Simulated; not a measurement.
# Heat capacity of Na from its phonons

Na (space group Im3̄m, No. 229), with a = 4.206 Å. The phonons behind the curve were computed with PBE from force constants that density-functional perturbation theory gave on 4 × 4 × 4 wavevectors (a plane-wave cutoff of 1034 eV and 12 × 12 × 12 k-points).

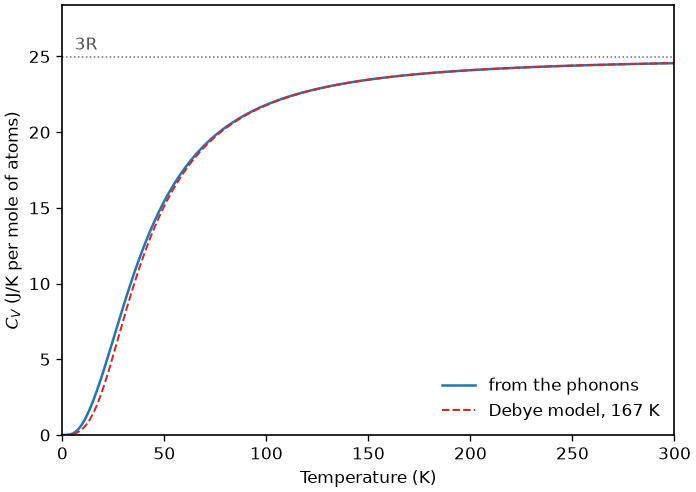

At 300 K the heat capacity is 24.6 J/K per mole of atoms, 98 % of the classical 3R = 24.9. It passes half of the classical value at 40 K. The highest phonon frequency is 128 cm⁻¹, which corresponds to 185 K: far below that temperature the stiffest modes are hardly excited. The dashed line is a Debye model with 167 K, taken from the second moment of the spectrum. It departs most near 22 K, where it is 1.1 J/K lower than the sum over the computed modes. The calculation is harmonic and at constant volume, so a measured heat capacity at constant pressure lies somewhat higher at high temperature.

The run (DFPT phonons, PBE, Na, 1 atom, k-mesh 12×12×12, cutoff 1034 eV, q-mesh 4×4×4) took 1.9 min on 4 threads of Intel Xeon Platinum 8259CL at 2.50GHz (Skylake/Cascade Lake), shared host.
